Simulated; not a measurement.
# MgO (Periclase): what the settings do to the optical spectrum, part 2 of 2

Aim: to see which settings the spectrum of MgO (Periclase) depends on, and what each costs. The cell comes from an older database entry, whose edges can differ from later determinations, mostly by under a per cent.

DFT, PBE, plane-wave PAW, default files, scalar-relativistic, independent-particle optical response without local fields.

So far. Step 4 (Hybrid HSE06): Against “base functional on a coarse mesh, 9×9×9”: ε∞ goes from 3.20 to 2.75 and the least direct gap goes from 4.71 to 6.45 eV, at 160 times that run's time. Step 5 (Functional LDA): ε∞ goes from 3.26 to 3.34, the least direct gap goes from 4.71 to 4.62 eV, the onset goes from 4.71 to 4.62 eV and the main peak goes from 11.0 to 10.9 eV, at about the same cost.

The database entry behind the starting cell differs from later determinations by our own check (about 0.1 % long), so it need not match the best structure at ambient conditions.

In doubt: masses and optical values from hybrid runs of this build are listed as unsure, which bears on optical spectra.

**6. Functional r2SCAN (continued)**

Level of this step: DFT, r2SCAN, plane-wave PAW, default files, scalar-relativistic, independent-particle optical response without local fields.

The Im ε has structure finer than the step of the table below, so its rows give means over 2 eV, whole bins alone (the curve runs from 0 to 20 eV). Peaks (eV: height): base run 8.7: 3.66, 11.1: 5.91, 15.2: 4.02; functional r2SCAN 9.7: 3.31, 12.0: 5.38, 16.4: 3.57.

The runs together. Im ε against photon energy; means over each step:

| photon energy (eV) | base run | functional r2SCAN |
| --- | --- | --- |
| 2 | 0 | 0 |
| 4 | 0.0535 | 0 |
| 6 | 0.934 | 0.423 |
| 8 | 2.19 | 1.17 |
| 10 | 3.41 | 2.74 |
| 12 | 3.75 | 3.86 |
| 14 | 2.51 | 2.35 |
| 16 | 2.94 | 2.82 |
| 18 | 1.98 | 2.39 |

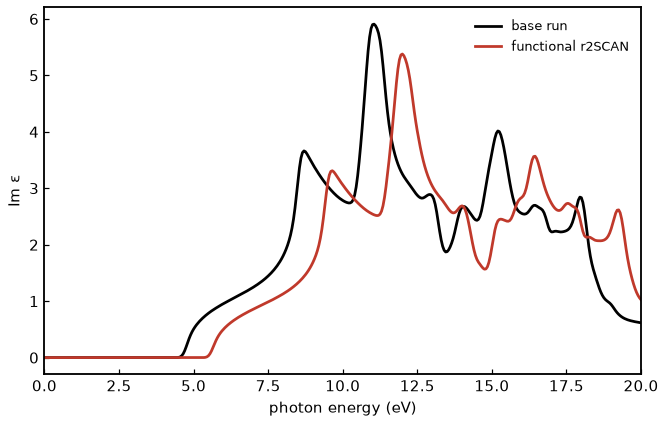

Im ε against photon energy.

ε∞ goes from 3.26 to 2.97, the least direct gap goes from 4.71 to 5.59 eV, the onset goes from 4.71 to 5.59 eV and the main peak goes from 11.0 to 12.0 eV, at 1.3 times the base run's time.

**7. Static response with local fields, r2SCAN**

Perturbation theory gives the static response with local fields and the functional's kernel, and it needs no empty bands.

This step: DFT, r2SCAN, plane-wave PAW, default files, scalar-relativistic, static field response by perturbation theory with local fields.

input.yaml

```yaml
crystal:
  lattice:
    - [0.0, 2.1085, 2.1085]
    - [2.1085, 0.0, 2.1085]
    - [2.1085, 2.1085, 0.0]
  atoms:
    - { symbol: Mg, position: [0.0, 0.0, 0.0] }
    - { symbol: O, position: [0.5, 0.5, 0.5] }
kpoints:
  mp_grid: { grid: [9, 9, 9] }
scf:
  occupations: { method: fixed }
hamiltonian:
  xc: r2scan
  pseudopotentials: { kind: paw }
dielectric: {}
```

On the command line:

```console
$ dft run input.yaml --threads 4 --pin off --max-ram 8192MiB --backend cpu --events-out ev --progress --plain --runs-dir out
```

Numbers of over 12 decimals in the logs are rounded to 6 here.

The log of the run:

```text
[...]
Crystal: 2 atoms, lattice volume = 18.748 Å³
Basis set: ecut = 500 eV, 531 PW (Γ), exchange–correlation on 96×96×96 points (64 copies of the dense FFT grid, shifted against one another)
Bands: 12, of which v1, the nominal top of the filled ones, is band 8 counted from 1 (7 counted from 0)
[...]
k-points: 75 of 729 (irreducible under 8 space group operations, time reversal used)
[...]
SCF 1 converged in 8 iterations: F = -2498.334247 eV  dr2 = 7.60e-13
[...]
DFPT response loops at Γ: preconditioner auto → none (the input reference at scf.mixing.eps_inf says where Resta's filter doesn't serve); β = 0.50; Broyden in place of MSR1
SCF converged after 8 iterations
Free energy (F): -2498.334247 eV
[...]
Fermi energy:    7.675273 eV
[...]
ε∞ (high-frequency dielectric tensor):
[...]
```

Elapsed: 2.3 s, on 4 threads of Intel Xeon Platinum 8488C (Sapphire Rapids), shared host; peak memory 0.51 GiB.

Numbers from this step:

- electronic dielectric constant ε∞, mean over x, y and z (by symmetry where fewer were run): 3.005

ε∞ with local fields:

```
3.00 0.00 0.00
0.00 3.00 0.00
0.00 0.00 3.00
```

Diagonal elements. Born, by row:

| atom | Z*xx (e) | Z*yy (e) | Z*zz (e) |
| --- | --- | --- | --- |
| Mg1 | 1.982 | 1.982 | 1.982 |
| O2 | -1.982 | -1.982 | -1.982 |

The ε∞ with local fields is isotropic, 3.01.

**8. The ladder**

Missteps, static runs and runs along another axis are left out of this table.

Times are for 4 threads of Intel Xeon Platinum 8488C (Sapphire Rapids), shared host. The series side by side:

| no. | run | electronic dielectric constant ε∞, mean over x, y and z (by symmetry where fewer were run) | least direct gap on the mesh (eV) | time | memory (GiB) |
| --- | --- | --- | --- | --- | --- |
| 1 | spectrum | 3.263 | 4.709 | 2.6 s | 0.54 |
| 2 | base functional on a coarse mesh, 9×9×9 (k not converged) | 3.200 | 4.709 | 1 s | 0.28 |
| 3 | hybrid HSE06 (k not converged) | 2.751 | 6.445 | 2.8 min | 0.81 |
| 4 | functional LDA | 3.339 | 4.623 | 2.4 s | 0.55 |
| 5 | functional r2SCAN | 2.971 | 5.593 | 3.3 s | 0.60 |

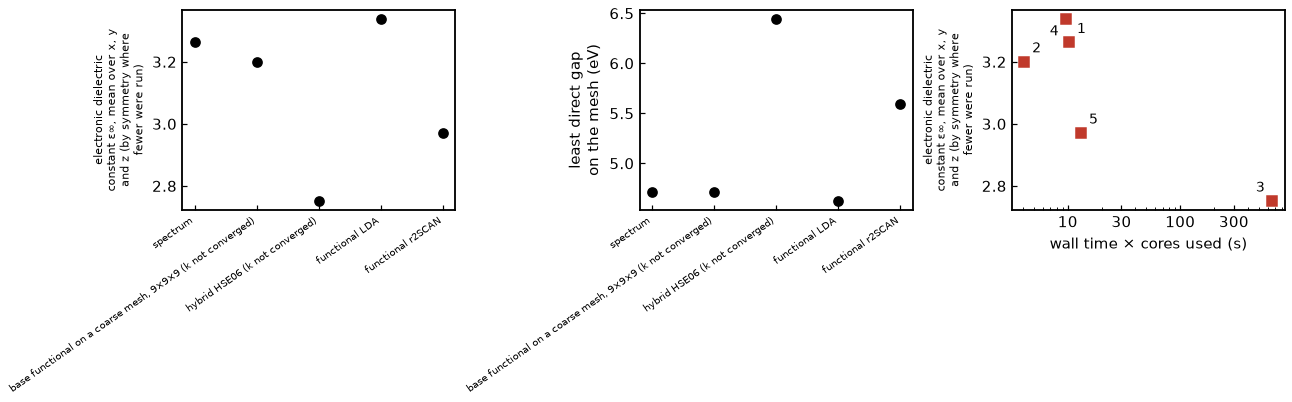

The series as plots; the last panel sets the first result against cost, with the runs numbered as in the table.

**9. What came out**

| Property | Result |
| --- | --- |
| electronic dielectric constant ε∞, mean over x, y and z (by symmetry where fewer were run) (independent particles) | 3.26 |
| absorption onset, first axis (α over 10⁴ cm⁻¹, or the direct gap if that lies higher) | 4.71 eV |
| main peak of Im epsilon, first axis | 11.0 eV |
| electronic dielectric constant ε∞, mean over x, y and z (by symmetry where fewer were run) (static response with local fields, r2SCAN) | 3.01 |

**Reading.** ε∞ moves most in “hybrid HSE06, against base functional on a coarse mesh, 9×9×9” (-14 %), “functional r2SCAN” (-9 %) and “functional LDA” (+2 %). Lines 0.15 eV wide carry a tail of absorption under the direct gap, past the threshold already at 4.67 eV. Across the runs of step 8 the electronic dielectric constant ε∞, mean over x, y and z (by symmetry where fewer were run) runs from 2.75 (hybrid HSE06 (k not converged)) to 3.34 (functional LDA), while the wall time spans a factor of 160. In the base spectrum excitons and phonon-assisted transitions are missing, and so are local fields; PBE gaps are as a rule too small, which pulls the onset down and ε∞ up. In the base run ε includes the program's bounded estimate of what the bands above those summed add.

[Logs are printed without paths, hosts, clocks, repeated set-up lines and the standing remarks that a program may print on its own settings, such as how far it seeks lower states.]

[Hosts, paths, dates, database ids (printed as entryN), source tags and the programs' standing remarks are cut or masked in the printed files.]
